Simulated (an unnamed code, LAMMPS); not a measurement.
# Glassy 80SiO2-20Li2O (mol %) (75 atoms) in motion

Aim: follow glassy 80SiO2-20Li2O (mol %) (75 atoms) for a short time with forces from DFT, then look at structure and electrons in the last frame.

Calculated with the unnamed code; Kohn-Sham DFT, PBE, PAW (set soft_2), plane waves.

## Step 1: The starting structure

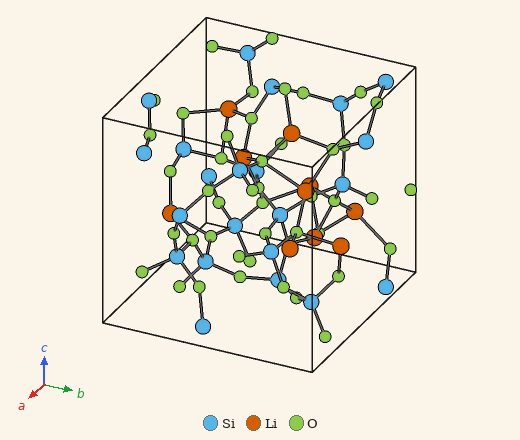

Start, viewed from a free direction; silicon blue, lithium orange, oxygen green. Bonds to atoms that aren't drawn are left out. Some periodic images of atoms are drawn too.

The cell holds 75 atoms: 20 Si, 10 Li and 45 O. Its edges and angles: a = 9.737 Å, b = 9.737 Å, c = 9.737 Å, α = 90.0°, β = 90.0°, γ = 90.0°. 75 atoms (20 Si, 10 Li, 45 O) placed at random at 2.26 g/cm³, melted at 4000 K for 10 ps at fixed volume with the Morse and Coulomb pair potential with partial charges (Pedone, Malavasi, Menziani, Cormack and Segre, J. Phys. Chem. B 110, 11780 (2006)). Quenched from 1800 K to 300 K at 20 K/ps and fixed volume, held 10 ps at zero pressure.

Limits known from the start: The quench rate of 20 K/ps far exceeds what a furnace or splat quench reaches, so expect more defects and frozen-in strain than in a real sample. The starting topology of bonds comes from the classical model. Sampling is at Γ alone, for a cell whose shortest periodic width is 10 Å.

## Step 2: Making the structure

A classical potential supplies the starting structure, since it reaches far longer times than DFT.

This step: classical MD, Morse and Coulomb pair potential with partial charges (Pedone, Malavasi, Menziani, Cormack and Segre, J. Phys. Chem. B 110, 11780 (2006)) (LAMMPS 22 Jul 2025 - Update 4).

Contents of in.lmp:

```
# melt-quench of Si20Li10O45
units metal
atom_style charge
boundary p p p
region box block 0 9.9741 0 9.9741 0 9.9741
create_box 3 box
mass 1 28.0850   # Si
mass 2 6.9400   # Li
mass 3 15.9990   # O
create_atoms 1 random 20 551751 NULL overlap 1.5 maxtry 2000
create_atoms 2 random 10 551758 NULL overlap 1.5 maxtry 2000
create_atoms 3 random 45 551765 NULL overlap 1.5 maxtry 2000
pair_style hybrid/overlay pedone 5.5 coul/long 8.0
pair_coeff * * coul/long
pair_coeff 1 3 pedone 0.340554 2.006700 2.100000 1   # Si-O
pair_coeff 2 3 pedone 0.001114 3.429506 2.681360 1   # Li-O
pair_coeff 3 3 pedone 0.042395 1.379316 3.618701 22   # O-O
set type 1 charge 2.4
set type 2 charge 0.6
set type 3 charge -1.2
kspace_style pppm 1.0e-4
neigh_modify delay 0 every 1 check yes
thermo_style custom step time temp pe press density
thermo_modify norm yes
timestep 0.002
thermo 100
min_style cg
minimize 1e-4 1e-4 200 2000
reset_timestep 0
velocity all create 4000 551752 mom yes dist gaussian
fix lim all nve/limit 0.05
fix lan all langevin 4000 4000 0.2 551753 zero yes
thermo 500
run 1000 post no
# [... 19 lines left out ...]
fix md all nvt temp 1800 300 0.2
run 37500 post no
unfix md
thermo 1666
fix md all npt temp 300 300 0.2 iso 0 0 2
run 5000 post no
unfix md
write_dump all custom glass.dump id type xs ys zs modify sort id
```

Command:

```sh
$ lmp -in in.lmp -log none -nocite
```

Numbers of over 12 decimals in the logs are rounded to 6 here.

Log:

```text
LAMMPS (22 Jul 2025 - Update 4)
Created orthogonal box = (0 0 0) to (9.9741 9.9741 9.9741)
Created 20 atoms
Created 10 atoms
Created 45 atoms
PPPM initialization ...
  G vector (1/distance) = 0.3904431
  grid = 12 12 12
  estimated relative force accuracy = 3.8926632e-05
   Step          Time           Temp          PotEng         Press         Density
         0   0              0             -4.22227        607901.6       2.2610019
        97   0.194          0             -14.89473      -22957.287      2.2610019
97 steps with 75 atoms
Minimization stats:
  Stopping criterion = energy tolerance
  Energy initial, next-to-last, final =
     -4.22226996643871    -14.89381447026  -14.8947303609742
  Force two-norm initial, final = 259.86332 1.9901839
  Iterations, force evaluations = 97 139
   Step          Time           Temp          PotEng         Press         Density
[... 12 lines left out ...]
[... 1 line left out ...]
5000 steps with 75 atoms
   Step          Time           Temp          PotEng         Press         Density
[... 5 lines left out ...]
5000 steps with 75 atoms
   Step          Time           Temp          PotEng         Press         Density
[... 6 lines left out ...]
5000 steps with 75 atoms
== T1800: mean square displacement over the hold 6.11 A^2
   Step          Time           Temp          PotEng         Press         Density
[... 12 lines left out ...]
37500 steps with 75 atoms
   Step          Time           Temp          PotEng         Press         Density
[... 1 line left out ...]
     54978   109.956        293.04761     -15.01498       909.60133      2.4099458
     56644   113.288        302.11914     -15.018338      17864.07       2.4374831
     58310   116.62         328.11799     -15.018636     -839.33862      2.4252523
     58500   117            263.05572     -15.022231      6607.9126      2.4304865
5000 steps with 75 atoms
```

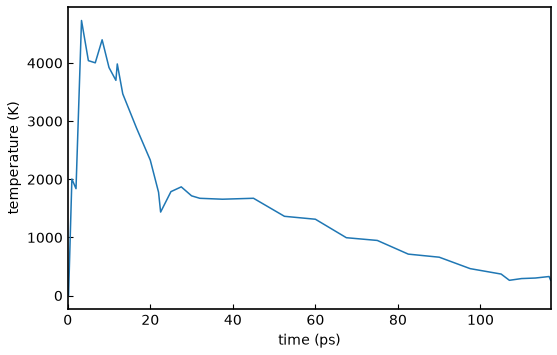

Temperature, plotted against time.

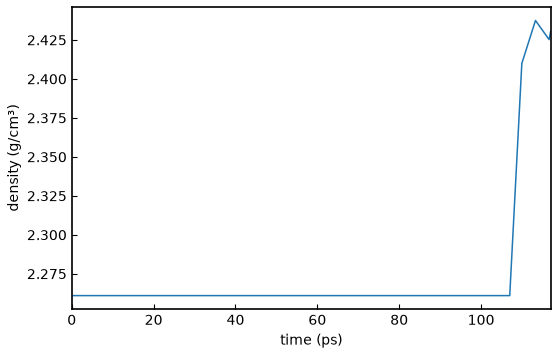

Density, plotted against time.

## Step 3: Dynamics at 900 K

Without a thermostat the total energy must stay constant, which tests forces and time step. The time step is 1.0 fs.

Contents of input.yaml:

```yaml
crystal:
  lattice:
    - [9.73665, 0.0, 0.0]
    - [0.0, 9.73665, 0.0]
    - [0.0, 0.0, 9.73665]
  atoms:
    - { symbol: Si, position: [0.9952, 0.36552, 0.60835] }
    - { symbol: Si, position: [0.95677, 0.45778, 0.0714] }
    - { symbol: Si, position: [0.51421, 0.59898, 0.1171] }
    - { symbol: Si, position: [0.7233, 0.08427, 0.96842] }
    - { symbol: Si, position: [0.00365, 0.19929, 0.87706] }
    - { symbol: Si, position: [0.6993, 0.84725, 0.15944] }
    - { symbol: Si, position: [0.44022, 0.97973, 0.84746] }
    - { symbol: Si, position: [0.17474, 0.94375, 0.99981] }
    - { symbol: Si, position: [0.06015, 0.04215, 0.26608] }
    - { symbol: Si, position: [0.60833, 0.29753, 0.17969] }
    - { symbol: Si, position: [0.78852, 0.69939, 0.4128] }
    - { symbol: Si, position: [0.82797, 0.56995, 0.79726] }
    - { symbol: Si, position: [0.48433, 0.59168, 0.41642] }
    - { symbol: Si, position: [0.28189, 0.2759, 0.18962] }
    - { symbol: Si, position: [0.37784, 0.07813, 0.56137] }
    - { symbol: Si, position: [0.11092, 0.69667, 0.80289] }
    - { symbol: Si, position: [0.29595, 0.45992, 0.9187] }
    - { symbol: Si, position: [0.27688, 0.37625, 0.47668] }
    - { symbol: Si, position: [0.26882, 0.7836, 0.50684] }
    - { symbol: Si, position: [0.85894, 0.285, 0.324] }
    - { symbol: Li, position: [0.61409, 0.77836, 0.64145] }
    - { symbol: Li, position: [0.96293, 0.87581, 0.55493] }
    - { symbol: Li, position: [0.54018, 0.0979, 0.33286] }
    - { symbol: Li, position: [0.26588, 0.23873, 0.74155] }
    - { symbol: Li, position: [0.08028, 0.53419, 0.34688] }
    - { symbol: Li, position: [0.49792, 0.6535, 0.83616] }
    - { symbol: Li, position: [0.54485, 0.4466, 0.6913] }
    - { symbol: Li, position: [0.02733, 0.72299, 0.24275] }
    - { symbol: Li, position: [0.70317, 0.99088, 0.46852] }
    - { symbol: Li, position: [0.24156, 0.63609, 0.19922] }
    - { symbol: O, position: [0.67602, 0.20675, 0.06897] }
    - { symbol: O, position: [0.88542, 0.40426, 0.21696] }
    - { symbol: O, position: [0.66617, 0.59468, 0.76877] }
    - { symbol: O, position: [0.4102, 0.57863, 0.99318] }
    - { symbol: O, position: [0.92356, 0.61364, 0.43505] }
    - { symbol: O, position: [0.76376, 0.94514, 0.04556] }
    - { symbol: O, position: [0.33646, 0.98086, 0.98579] }
    - { symbol: O, position: [0.61018, 0.93297, 0.26254] }
    - { symbol: O, position: [0.05435, 0.24677, 0.72523] }
    - { symbol: O, position: [0.19809, 0.71029, 0.37582] }
    - { symbol: O, position: [0.92046, 0.14807, 0.24537] }
    - { symbol: O, position: [0.42101, 0.45589, 0.48587] }
    - { symbol: O, position: [0.17928, 0.74866, 0.64642] }
    - { symbol: O, position: [0.36166, 0.06744, 0.72658] }
    - { symbol: O, position: [0.69351, 0.2773, 0.32083] }
    - { symbol: O, position: [0.30918, 0.94389, 0.49693] }
    - { symbol: O, position: [0.65099, 0.60401, 0.41052] }
    - { symbol: O, position: [0.76573, 0.80917, 0.52323] }
    - { symbol: O, position: [0.9238, 0.30177, 0.47218] }
    - { symbol: O, position: [0.17938, 0.14925, 0.22235] }
    - { symbol: O, position: [0.09835, 0.9268, 0.14467] }
    - { symbol: O, position: [0.38047, 0.40361, 0.79246] }
    - { symbol: O, position: [0.52968, 0.09002, 0.53087] }
    - { symbol: O, position: [0.44708, 0.24311, 0.21058] }
    - { symbol: O, position: [0.80452, 0.76626, 0.26331] }
    - { symbol: O, position: [0.23842, 0.3873, 0.30758] }
    - { symbol: O, position: [0.43489, 0.6072, 0.25741] }
    - { symbol: O, position: [0.17275, 0.54744, 0.84921] }
    - { symbol: O, position: [0.01353, 0.32092, 0.98226] }
    - { symbol: O, position: [0.85146, 0.52041, 0.96356] }
    - { symbol: O, position: [0.15376, 0.81359, 0.90832] }
    - { symbol: O, position: [0.59158, 0.45381, 0.13471] }
    - { symbol: O, position: [0.10837, 0.08151, 0.93273] }
    - { symbol: O, position: [0.58333, 0.04036, 0.89188] }
    - { symbol: O, position: [0.41779, 0.70834, 0.50474] }
    - { symbol: O, position: [0.28652, 0.35042, 0.03764] }
    - { symbol: O, position: [0.14309, 0.42906, 0.559] }
    - { symbol: O, position: [0.0602, 0.56575, 0.11473] }
    - { symbol: O, position: [0.60449, 0.729, 0.10457] }
    - { symbol: O, position: [0.294, 0.21705, 0.50971] }
    - { symbol: O, position: [0.84379, 0.1486, 0.87545] }
    - { symbol: O, position: [0.0304, 0.99202, 0.4146] }
    - { symbol: O, position: [0.89316, 0.45128, 0.70092] }
    - { symbol: O, position: [0.4634, 0.83439, 0.78575] }
    - { symbol: O, position: [0.94565, 0.68799, 0.78618] }
kpoints:
  mp_grid: { grid: [1, 1, 1] }
hamiltonian:
  xc: pbe
scf:
  occupations: { method: gaussian, width: 0.05 }
output:
  forces: true
  stress: true
md:
  timestep: 1.0
  n_steps: 444
  ensemble: nve
  temperature: 900
  initial_velocities: maxwell_boltzmann
  seed: 8193
```

Command:

```sh
$ dft run input.yaml --threads 4 --pin off --max-ram 8192MiB --backend cpu --events-out ev --progress --plain --runs-dir out
```

Log:

```text
Warning: md: disabling space-group detection — thermal motion breaks the input geometry's symmetry, so no spatial operation reduces the k-mesh or symmetrises the density; time reversal is kept, so that k and −k are solved as one point where they differ and the mesh holds both, and exact exchange and, on two spinor components, a DFT+U term hold to it where the run has them: [...]
Warning: output.stress: scf.convergence.dr2_threshold = 7.5e-8 eV (the default of an md: trajectory) is looser than the 7.5e-9 eV advised for a printed stress (1e-10 eV for each atom of the cell: 75). What an SCF threshold leaves in a stress goes as its square root, and in the free energy as the threshold itself, and one threshold admits the most on a small cell: [...]
Engine: dft, aarch64-unknown-linux-gnu
Pseudopotentials: kind: paw
Pseudopotential: Si, paw, valence charge 4, recommended cutoff 420 eV (normal), Si.paw
Pseudopotential: Li, paw, valence charge 3, recommended cutoff 420 eV (normal), Li.paw
Pseudopotential: O, paw, valence charge 6, recommended cutoff 420 eV (normal), O.paw
[... 5 lines on functional and potentials left out ...]
Crystal: 75 atoms, lattice volume = 923.057 Å³
Basis set: ecut = 420 eV, 17941 PW (Γ), exchange–correlation on 144×144×144 points (8 copies of the dense FFT grid, shifted against one another)
Bands: 265, of which v1, the nominal top of the filled ones, is band 190 counted from 1 (189 counted from 0)
Symmetry: 1 space group operations
k-points: 1
[... 7 lines on functional and potentials left out ...]
Initial density: superposition of atomic densities (neutral atoms: chi_scale 0, normalization atom), corrected by the library's trained network
Initial wavefunctions: pseudopotential atomic-orbital guess
Functional: x = pbe(κ = 0.804, μ = 0.219515), c = pbe(β = 0.066725)
SCF iter   1: F=—  HF=-40372.932557 eV  |F-HF|=—  |Δ(HF+E_count)|=         —  Δρ=2.39e-3  dr2=8.62e-2  ethr=1.77e-3  ⟨swp⟩=6.0  Hψ=1267  notcnv=0  defer=37
preconditioner: auto → Resta (q_TF=auto, 2.353 Å⁻¹)  ε∞=3.0  [insulator: Δε(μ)=3.624 eV  Ē_g=16.260 eV  σ=0.050 eV  W_gap=1.00  n_scr=202 (ndim 8)  ℏωp=23.2 eV  f_vac=0.134  D(μ)=0.00/eV (n_scr^D=0)  ε∞_Penn≈3.0]
SCF iter   2: F=—  HF=-40372.923662 eV  |F-HF|=—  |Δ(HF+E_count)|=   8.90e-3  Δρ=1.26e-3  dr2=1.97e-2  ethr=2.27e-5  ⟨swp⟩=2.0  Hψ=448  notcnv=0  defer=66
SCF iter   3: F=—  HF=-40372.922868 eV  |F-HF|=—  |Δ(HF+E_count)|=   7.94e-4  Δρ=5.46e-4  dr2=5.35e-3  ethr=5.19e-6  ⟨swp⟩=2.0  Hψ=335  notcnv=0  defer=66
SCF iter   4: F=—  HF=-40372.922138 eV  |F-HF|=—  |Δ(HF+E_count)|=   7.30e-4  Δρ=2.09e-4  dr2=4.26e-4  ethr=1.41e-6  ⟨swp⟩=2.0  Hψ=337  notcnv=0  defer=66
SCF iter   5: F=—  HF=-40372.922155 eV  |F-HF|=—  |Δ(HF+E_count)|=   1.66e-5  Δρ=1.08e-4  dr2=9.36e-5  ethr=1.12e-7  ⟨swp⟩=2.0  Hψ=344  notcnv=0  defer=66
SCF iter   6: F=—  HF=-40372.922121 eV  |F-HF|=—  |Δ(HF+E_count)|=   3.39e-5  Δρ=2.75e-5  dr2=6.17e-6  ethr=2.46e-8  ⟨swp⟩=2.0  Hψ=384  notcnv=0  defer=66
SCF iter   7: F=—  HF=-40372.923334 eV  |F-HF|=—  |Δ(HF+E_count)|=   1.21e-3  Δρ=1.34e-5  dr2=1.43e-6  ethr=1.62e-9  ⟨swp⟩=2.0  Hψ=411  notcnv=0  defer=69
SCF iter   8: F=—  HF=-40372.923334 eV  |F-HF|=—  |Δ(HF+E_count)|=   5.56e-7  Δρ=5.03e-6  dr2=2.20e-7  ethr=3.77e-10  ⟨swp⟩=2.0  Hψ=342  notcnv=0  defer=69
SCF iter   9: F=-40372.923334 eV  HF=-40372.923334 eV  |F-HF|=1.10e-8  |Δ(HF+E_count)|=   8.41e-8  Δρ=1.67e-6  dr2=2.55e-8  ethr=1.97e-11  ⟨swp⟩=4.0  Hψ=777  notcnv=0
SCF 1 converged in 9 iterations: F = -40372.923334 eV  dr2 = 2.55e-8
[... from here on, the SCF cycles and remarks between the steps are left out, and one step in 2 is shown ...]
md step     0: t =     0.00 fs  T =   900.0 K  F+E_penalty+E_count = -40372.92333417 eV  E_kin = 8.608716 eV  conserved = -40364.31461825 eV  P_inst = 7.2058 GPa  (9 SCF iters)
[...]
md step    11: t =    11.00 fs  T =   952.6 K  F+E_penalty+E_count = -40373.42740431 eV  E_kin = 9.111851 eV  conserved = -40364.31555367 eV  P_inst = 3.2408 GPa  (4 SCF iters)
md step    13: t =    13.00 fs  T =   943.7 K  F+E_penalty+E_count = -40373.34201358 eV  E_kin = 9.026331 eV  conserved = -40364.31568257 eV  P_inst = 2.1245 GPa  (4 SCF iters)
md step    15: t =    15.00 fs  T =   898.2 K  F+E_penalty+E_count = -40372.90483204 eV  E_kin = 8.591579 eV  conserved = -40364.31325350 eV  P_inst = 1.1180 GPa  (4 SCF iters)
md step    17: t =    17.00 fs  T =   828.0 K  F+E_penalty+E_count = -40372.23058415 eV  E_kin = 7.920358 eV  conserved = -40364.31022572 eV  P_inst = 0.2676 GPa  (4 SCF iters)
md step    19: t =    19.00 fs  T =   750.1 K  F+E_penalty+E_count = -40371.48294180 eV  E_kin = 7.174949 eV  conserved = -40364.30799295 eV  P_inst = -0.4136 GPa  (4 SCF iters)
md step    21: t =    21.00 fs  T =   678.0 K  F+E_penalty+E_count = -40370.79183675 eV  E_kin = 6.485244 eV  conserved = -40364.30659269 eV  P_inst = -0.9325 GPa  (4 SCF iters)
md step    23: t =    23.00 fs  T =   620.9 K  F+E_penalty+E_count = -40370.24480750 eV  E_kin = 5.939459 eV  conserved = -40364.30534872 eV  P_inst = -1.3130 GPa  (4 SCF iters)
md step    25: t =    25.00 fs  T =   587.0 K  F+E_penalty+E_count = -40369.91879248 eV  E_kin = 5.614573 eV  conserved = -40364.30421964 eV  P_inst = -1.5947 GPa  (4 SCF iters)
[...]
md step   437: t =   437.00 fs  T =   685.7 K  F+E_penalty+E_count = -40370.86908629 eV  E_kin = 6.558694 eV  conserved = -40364.31039183 eV  P_inst = 1.0079 GPa  (3 SCF iters)
md step   439: t =   439.00 fs  T =   677.9 K  F+E_penalty+E_count = -40370.79255685 eV  E_kin = 6.484693 eV  conserved = -40364.30786414 eV  P_inst = 1.2275 GPa  (4 SCF iters)
md step   441: t =   441.00 fs  T =   683.8 K  F+E_penalty+E_count = -40370.84897066 eV  E_kin = 6.540239 eV  conserved = -40364.30873116 eV  P_inst = 1.3550 GPa  (4 SCF iters)
md step   443: t =   443.00 fs  T =   699.6 K  F+E_penalty+E_count = -40371.00302174 eV  E_kin = 6.692301 eV  conserved = -40364.31072100 eV  P_inst = 1.3787 GPa  (4 SCF iters)
md step   444: t =   444.00 fs  T =   707.8 K  F+E_penalty+E_count = -40371.08153102 eV  E_kin = 6.770565 eV  conserved = -40364.31096570 eV  P_inst = 1.3581 GPa  (8 SCF iters)
SCF converged after 8 iterations
Free energy (F): -40371.081531 eV
Harris-Foulkes:  -40371.081531 eV  (|F-HF|=1.10e-8)
Internal energy: -40371.081531 eV  (E = F + TS)
E sigma→0 (E₀):  -40371.081531 eV
Fermi energy:    5.609441 eV
--- Per-component energies (eV) ---
  E_band       = -2290.581758
  E_kinetic    = 9123.507305
  E_local      = -24420.626151  (includes V_loc(G=0)·N_el)
  E_nonlocal   = 2306.482491
  E_hartree    = 8942.001789
  E_xc         = -4567.351282
  E_vxc        = -5358.554052  (∫ρ·V_xc dr)
  E_paw        = -17614.756800  (= ΣΔE_a)
  E_vpaw       = -1825.513574  (= ΣTr[D̂ρ^β])
  E_aug_tail   = 0.113933  (compensation charges beyond the density's cutoff)
  E_ewald      = -14140.452816
  E_smearing   = -0.000000  (= −TS)
  E_closure    = 0.000000  (closes the sum)
  Σ components = -40371.081531   (vs F -40371.081531, Δ=0.00e0)
--- Forces (eV/Å), atoms counted from 1 ---
  atom   1  Si    -1.81846974    -0.56036126    -0.23733879
  atom   2  Si    -1.03611723     1.21118788    -3.49961786
  atom   3  Si     0.17306064    -2.47581899    -1.37652225
  atom   4  Si     1.39830511     1.19461810    -0.66421412
  atom   5  Si     0.69707562    -1.10657727    -1.69465883
  atom   6  Si     2.76886256    -1.59997813    -0.82636999
  atom   7  Si    -1.17599057    -1.13087197    -2.44666309
  atom   8  Si     0.24059198    -1.66274665     0.78113928
  atom   9  Si     1.86676435    -2.33472800    -2.84113040
  atom  10  Si     2.07642320     1.10092094     0.44617772
  atom  11  Si    -1.00982102    -0.16008202    -0.96258390
  atom  12  Si     2.23933500    -0.70855183    -1.24379154
  atom  13  Si     2.11899794    -0.74805709    -0.69244723
  atom  14  Si     1.49594156     1.39652468     0.70667025
[...]
atom  74  O      0.28762235    -0.41307997    -0.23429730
  atom  75  O     -3.40401217    -1.86623263     0.71071634
  max |Σ_I F_I| component: 9.59e-5 eV/Å
--- Stress (GPa, compression-positive) ---
        2.830416      -1.325946       1.184172
       -1.325948       0.722164      -0.227452
        1.184175      -0.227461      -1.860275
  P = ⅓ Tr σ = 0.5641 GPa (5.641 kbar)
--- MD trajectory: 444 steps, t = 0.0 → 444.0 fs ---
  final state: T = 707.8 K   F+E_penalty+E_count = -40371.08153102 eV   E_kin = 6.770565 eV
  conserved energy: peak-to-peak 1.260e-2 eV (1.680e-4 eV/atom) over 444.0 fs
```

It took 24 min on 4 threads of Arm Neoverse V2, shared host; peak memory 1.1 GiB.

The program notes that the SCF threshold is loose for the stress and it switched symmetry off.

Rows from the run:

```csv
time (fs),T (K),potential (meV/atom),conserved (meV/atom)
0.0,900,0.0,0.00
30.0,627,34.9,0.10
59.0,717,23.4,0.09
89.0,726,22.2,0.09
118.0,862,4.9,0.09
148.0,850,6.4,0.06
178.0,778,15.7,0.09
207.0,723,22.6,0.09
237.0,656,31.3,0.14
266.0,734,21.3,0.06
296.0,788,14.3,0.04
326.0,775,16.1,0.10
355.0,775,16.0,0.06
385.0,904,-0.5,0.05
414.0,843,7.4,0.06
444.0,708,24.6,0.05
```

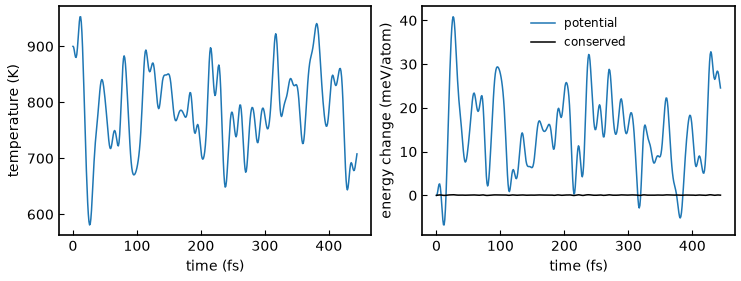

Temperature and energies against time.

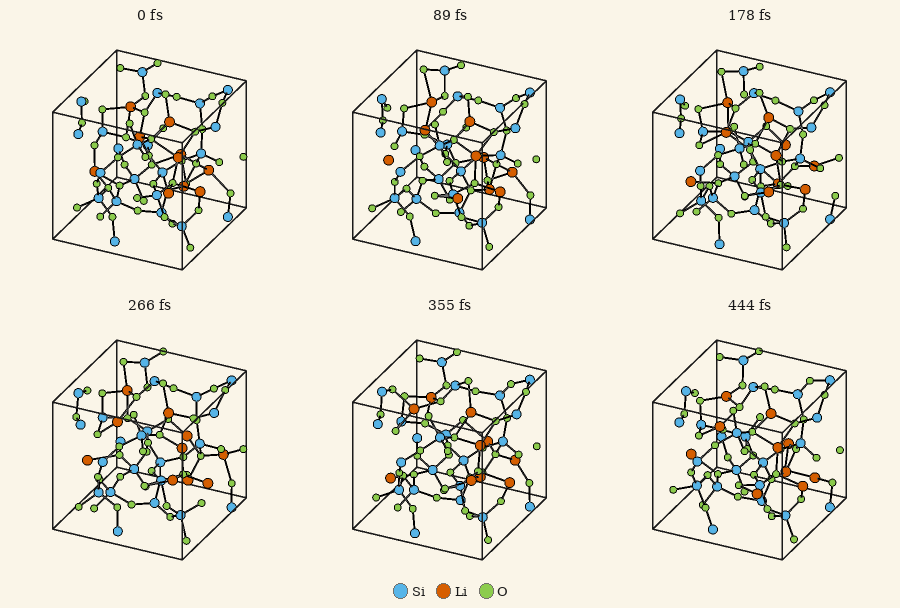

6 frames of the run. Bonds to atoms that aren't drawn are left out.

Mean square displacement from the first frame to the last: Si 0.062 Å², Li 1.0 Å², O 0.13 Å².

Table of mean square displacement by time lag:

```csv
time lag (fs),Li (Å²),O (Å²),Si (Å²)
1.0,3.1e-4,1.2e-4,6.6e-5
10.0,0.0292,0.0109,0.00587
28.0,0.172,0.0518,0.0243
37.0,0.246,0.0730,0.0317
56.0,0.364,0.110,0.0474
65.0,0.411,0.122,0.0544
74.0,0.455,0.137,0.0621
93.0,0.530,0.171,0.0766
102.0,0.550,0.185,0.0841
120.0,0.565,0.211,0.0976
129.0,0.565,0.220,0.101
148.0,0.561,0.235,0.107
157.0,0.560,0.241,0.111
166.0,0.562,0.244,0.112
185.0,0.577,0.244,0.111
194.0,0.588,0.242,0.109
212.0,0.623,0.236,0.106
222.0,0.652,0.234,0.103
```

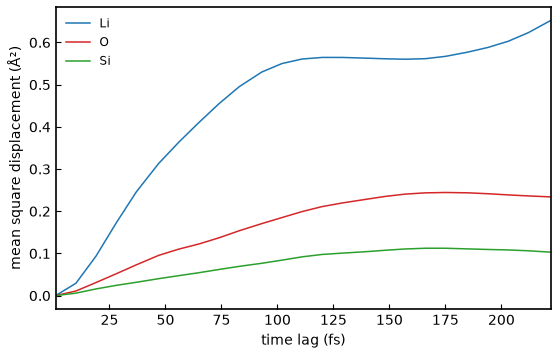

Mean square displacement against time lag.

Over the second half of 444 fs the temperature averages 788 K with swings of 68 K r.m.s. The conserved energy stays within 0.17 meV/atom, peak to peak. From first frame to last Li has the largest mean square displacement, 1.0 Å² at the end; the farthest move is 1.71 Å. The count of bonds goes from 116 in the first frame to 115 in the last, by one set of cutoffs: 10 pairs passed out of them and 9 came within. The run spans 0.44 ps, too short for its means to be equilibrium values.

(Part 1 of 3 ends here.)

[Logs are printed without paths, hosts, clocks, repeated set-up lines and the standing remarks that a program may print on its own settings, such as how far it seeks lower states.]

[Hosts, paths, dates, database ids (printed as entryN), source tags and the programs' standing remarks are cut or masked in the printed files.]
